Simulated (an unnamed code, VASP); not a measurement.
# Fe2B in two plane-wave programs

Aim: how closely do two programs agree when they are given the same cell, functional and k mesh?

Program: the unnamed code. Level of theory: plane waves, with VASP 6.6.1 beside it; single point at PBE, DFT+U. Results are calculated unless marked as measured.

The database entry behind the starting cell is an old determination (1930), so it need not match the best structure at ambient conditions.

## 1. The starting structure

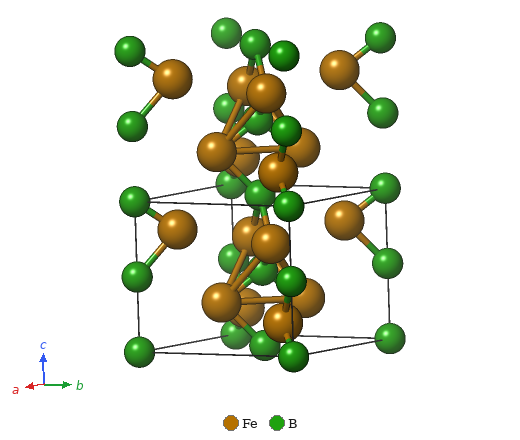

The starting structure, seen slightly off an axis (iron orange, boron green). 1×1×2 cells are drawn. This picture shows the conventional cell, with its axes. Bonds to atoms that aren't drawn are left out. Some periodic images of atoms are drawn too.

## 2. The unnamed code: single point, PBE, DFT+U

The unnamed code runs on its default PAW (the set named soft_2) files.

A single point gives forces, pressure and levels at one fixed geometry, so differences don't come from the geometry; what else differs is listed under the comparison.

Contents of input.yaml:

```yaml
crystal:
  lattice:
    - [-2.549, 2.549, 2.12]
    - [2.549, -2.549, 2.12]
    - [2.549, 2.549, -2.12]
  atoms:
    - { symbol: Fe, position: [0.9667, 0.6333, 0.0] }
    - { symbol: Fe, position: [0.0333, 0.0333, 0.6666] }
    - { symbol: Fe, position: [0.6333, 0.9667, 0.0] }
    - { symbol: Fe, position: [0.3667, 0.3667, 0.3334] }
    - { symbol: B, position: [0.5, 0.5, 0.0] }
    - { symbol: B, position: [0.0, 0.0, 0.0] }
hamiltonian:
  xc: pbe
  pseudopotentials: { kind: paw }
  hubbard: { sites: [{ species: Fe, l: d, u_eff: 4.0 }] }
kpoints:
  mp_grid: { grid: [5, 5, 5] }
scf:
  occupations: { method: gaussian, width: 0.05 }
  n_extra_bands: 5
output:
  forces: true
  stress: true
  eigenvalues: true
  write_density: true
  write_potential: true
  elf: true
  volumetric_format: npy
```

Launch:

```sh
$ dft run input.yaml --threads 4 --pin off --max-ram 9216MiB --backend cpu --events-out ev --progress --plain --runs-dir out
```

Numbers of over 12 decimals in the logs are rounded to 6 here.

Log:

```text
Fe: projections on atomic orbitals take those of the free atom [Ne] 3s2 3p6 3d6 4s2, of charge +0.00 (hamiltonian.pseudopotentials.projection_atoms); the dataset's partial waves leave at most 1.1e-6 of an orbital's norm unspanned inside its sphere
B: projections on atomic orbitals take those of the free atom [He] 2s2 2p1, of charge +0.00 (hamiltonian.pseudopotentials.projection_atoms); the dataset's partial waves leave at most 3.0e-9 of an orbital's norm unspanned inside its sphere
scf.n_extra_bands = 5 over 35 filled bands (N_el = 70.0): the run solves 40 bands
Engine: dft, aarch64-unknown-linux-gnu
Pseudopotentials: kind: paw
Pseudopotential: Fe, paw, valence charge 16, recommended cutoff 420 eV (normal), Fe.paw
Pseudopotential: B, paw, valence charge 3, recommended cutoff 420 eV (normal), B.paw
Functional definition: PBE
  parameter kappa = 0.804
  parameter beta = 0.066725
  exchange = pbe_x(kappa = kappa, mu = beta*pi^2/3)
  correlation = pbe_c(beta = beta)
Crystal: 6 atoms, lattice volume = 55.098 Å³
Basis set: ecut = 420 eV, 1039 PW (Γ), exchange–correlation on 60×60×60 points (8 copies of the dense FFT grid, shifted against one another)
Bands: 40, of which v1, the nominal top of the filled ones, is band 35 counted from 1 (34 counted from 0)
Symmetry: 8 space group operations
Space group: I-42m (ITA 121), of the structure as read, at distance tolerance 3.8e-5 Å
k-points: 18 of 125 (time reversal used)
Non-local potential: Fe, projectors of the file, l = 0: 3, l = 1: 2, l = 2: 3, l = 3: 1
Non-local potential: B, projectors of the file, l = 0: 2, l = 1: 2, l = 2: 1
PAW form: soft (Blöchl's): semilocal exchange-correlation on the pseudo side does not see the compensation charge
PAW one-centre angular grid: Fe, 590 points (default); XC on 64 Gauss nodes
PAW one-centre angular grid: B, 110 points (default); XC on 64 Gauss nodes
Initial density: superposition of atomic densities (chi_scale 0.1, normalization cell, long waves of neutral atoms under a Hubbard term (reshape's long-wave potential 0.00 eV rms, cloud 2.16 Å wide))
Initial wavefunctions: pseudopotential atomic-orbital guess
Functional: x = pbe(κ = 0.804, μ = 0.219515), c = pbe(β = 0.066725)
SCF iter   1: F=—  HF=-18209.676237 eV  |F-HF|=—  |Δ(HF+E_count)|=         —  Δρ=1.71e-1  dr2=2.63e1  ethr=3.10e-3  ⟨swp⟩=6.1  Hψ=2656  notcnv=0
preconditioner: auto → Kerker (q_TF=auto, 2.839 Å⁻¹)  [metal: Δε(μ)=0.015 eV  Ē_g=5.065 eV  σ=0.050 eV  W_gap=0.17  n_scr=16 (ndim 8)  ℏωp=30.8 eV  f_vac=0.000  D(μ)=10.45/eV (n_scr^D=182)]
SCF iter   2: F=—  HF=-18204.702244 eV  |F-HF|=—  |Δ(HF+E_count)|=    4.97e0  Δρ=8.67e-2  dr2=7.35e0  ethr=3.10e-3  ⟨swp⟩=3.1  Hψ=1658  notcnv=0  defer=1
SCF iter   3: F=—  HF=-18203.900885 eV  |F-HF|=—  |Δ(HF+E_count)|=   8.01e-1  Δρ=7.30e-2  dr2=1.98e0  ethr=3.10e-3  ⟨swp⟩=3.4  Hψ=1575  notcnv=0  defer=3
SCF iter   4: F=—  HF=-18203.426351 eV  |F-HF|=—  |Δ(HF+E_count)|=   4.75e-1  Δρ=2.65e-2  dr2=3.71e-1  ethr=2.83e-3  ⟨swp⟩=3.7  Hψ=1480  notcnv=0  defer=2
SCF iter   5: F=—  HF=-18203.378891 eV  |F-HF|=—  |Δ(HF+E_count)|=   4.75e-2  Δρ=9.09e-3  dr2=3.41e-2  ethr=5.29e-4  ⟨swp⟩=2.6  Hψ=1167  notcnv=0  defer=7
SCF iter   6: F=—  HF=-18203.381127 eV  |F-HF|=—  |Δ(HF+E_count)|=   2.24e-3  Δρ=4.71e-3  dr2=8.36e-3  ethr=4.87e-5  ⟨swp⟩=2.1  Hψ=1078  notcnv=0  defer=7
SCF iter   7: F=—  HF=-18203.380546 eV  |F-HF|=—  |Δ(HF+E_count)|=   5.82e-4  Δρ=1.74e-3  dr2=1.11e-3  ethr=1.19e-5  ⟨swp⟩=2.3  Hψ=1284  notcnv=0  defer=7
SCF iter   8: F=—  HF=-18203.380600 eV  |F-HF|=—  |Δ(HF+E_count)|=   5.41e-5  Δρ=3.20e-4  dr2=2.06e-5  ethr=1.59e-6  ⟨swp⟩=2.1  Hψ=1023  notcnv=0  defer=7
SCF iter   9: F=—  HF=-18203.380598 eV  |F-HF|=—  |Δ(HF+E_count)|=   1.44e-6  Δρ=2.03e-4  dr2=1.24e-5  ethr=2.94e-8  ⟨swp⟩=2.2  Hψ=1288  notcnv=0  defer=7
SCF iter  10: F=—  HF=-18203.380599 eV  |F-HF|=—  |Δ(HF+E_count)|=   1.04e-6  Δρ=4.40e-5  dr2=5.39e-7  ethr=1.77e-8  ⟨swp⟩=2.0  Hψ=1032  notcnv=0  defer=7
SCF iter  11: F=—  HF=-18203.380600 eV  |F-HF|=—  |Δ(HF+E_count)|=   3.11e-7  Δρ=1.77e-5  dr2=1.05e-7  ethr=1.43e-10  ⟨swp⟩=12.8  Hψ=6012  notcnv=0
SCF iter  12: F=-18203.380600 eV  HF=-18203.380600 eV  |F-HF|=4.99e-9  |Δ(HF+E_count)|=   1.77e-8  Δρ=5.63e-6  dr2=1.13e-8  ethr=1.43e-10  ⟨swp⟩=10.6  Hψ=5497  notcnv=0
SCF 1 converged in 12 iterations: F = -18203.380600 eV  dr2 = 1.13e-8
  greatest PAW one-centre occupation: 1.004 electrons in one spin orbital (limit 2), on the Fe atom at site 2 (counted from 0), in its partial waves of l = 1
SCF converged after 12 iterations
Free energy (F): -18203.380600 eV
Harris-Foulkes:  -18203.380600 eV  (|F-HF|=4.99e-9)
Internal energy: -18203.375920 eV  (E = F + TS)
E sigma→0 (E₀):  -18203.378260 eV
Entropy (-TS):   -0.004679 eV (-0.780 meV/atom)
Fermi energy:    17.307718 eV
--- Per-component energies (eV) ---
  E_band       = -873.836963
  E_kinetic    = 1579.875285
  E_local      = -9847.659267  (includes V_loc(G=0)·N_el)
  E_nonlocal   = 915.859608
  E_hartree    = 4219.683984
  E_xc         = -550.615129
  E_vxc        = -702.999510  (∫ρ·V_xc dr)
  E_hubbard    = 14.508487  (on-site DFT+U / exact-exchange correction)
  E_vhub       = -28.090914  (the Hubbard potential's part of the band-sum identity)
  E_paw        = -5639.696555  (= ΣΔE_a)
  E_vpaw       = -1230.203966  (= ΣTr[D̂ρ^β])
  E_aug_tail   = 0.003858  (compensation charges beyond the density's cutoff)
  E_ewald      = -8895.336190
  E_smearing   = -0.004679  (= −TS)
  E_closure    = -0.000000  (closes the sum)
  Σ components = -18203.380600   (vs F -18203.380600, Δ=0.00e0)
--- Forces (eV/Å), atoms counted from 1 ---
  atom   1  Fe    -9.28415687     9.28415687    -6.58250402
  atom   2  Fe    -9.28415687    -9.28415687     6.58250402
  atom   3  Fe     9.28415687    -9.28415687    -6.58250402
  atom   4  Fe     9.28415687     9.28415687     6.58250402
  atom   5  B      0.00000000     0.00000000    -0.00000000
  atom   6  B      0.00000000     0.00000000     0.00000000
  max |Σ_I F_I| component: 1.80e-15 eV/Å
--- Stress (GPa, compression-positive) ---
       82.457248       0.000000       0.000000
       -0.000000      82.457248      -0.000000
        0.000000       0.000000     148.930347
  P = ⅓ Tr σ = 104.6149 GPa (1046.149 kbar)
--- Band table (eV; the first three rows and the last of 18) ---
  k-point 0: bands = [... 31 lower, 16.0963, 16.0963, 16.9256, 16.9256, 17.0214, 17.5054, 19.9919, 19.9919, ... 1 higher]
  k-point 1: bands = [... 31 lower, 15.9996, 16.2850, 16.7076, 16.8728, 17.1919, 17.8739, 18.8361, 20.2160, ... 1 higher]
  k-point 2: bands = [... 31 lower, 16.0352, 16.3842, 16.5000, 17.0839, 17.3272, 18.1877, 18.3225, 19.1991, ... 1 higher]
  k-point 17: bands = [... 31 lower, 16.0003, 16.2836, 16.5980, 17.5711, 17.8530, 18.0537, 18.4596, 18.5877, ... 1 higher]
Occupation matrices written to <dir>
```

Run time: 3.4 s. Hardware: 4 threads of Arm Neoverse V1, shared host; peak memory 0.36 GiB.

The column dr2 measures how far the density is from self-consistency, as an energy; F and HF (Harris–Foulkes) agree once it is small.

The run ends at a pressure of 104.61 GPa, with forces up to 15 eV/Å.

[end of part 1 of 2]

[Lines on the potential files, build, host, timing and source positions are cut from VASP's logs without a mark.]

[Logs are printed without paths, hosts, clocks, repeated set-up lines and the standing remarks that a program may print on its own settings, such as how far it seeks lower states.]

[Hosts, paths, dates, database ids (printed as entryN), source tags and the programs' standing remarks are cut or masked in the printed files.]
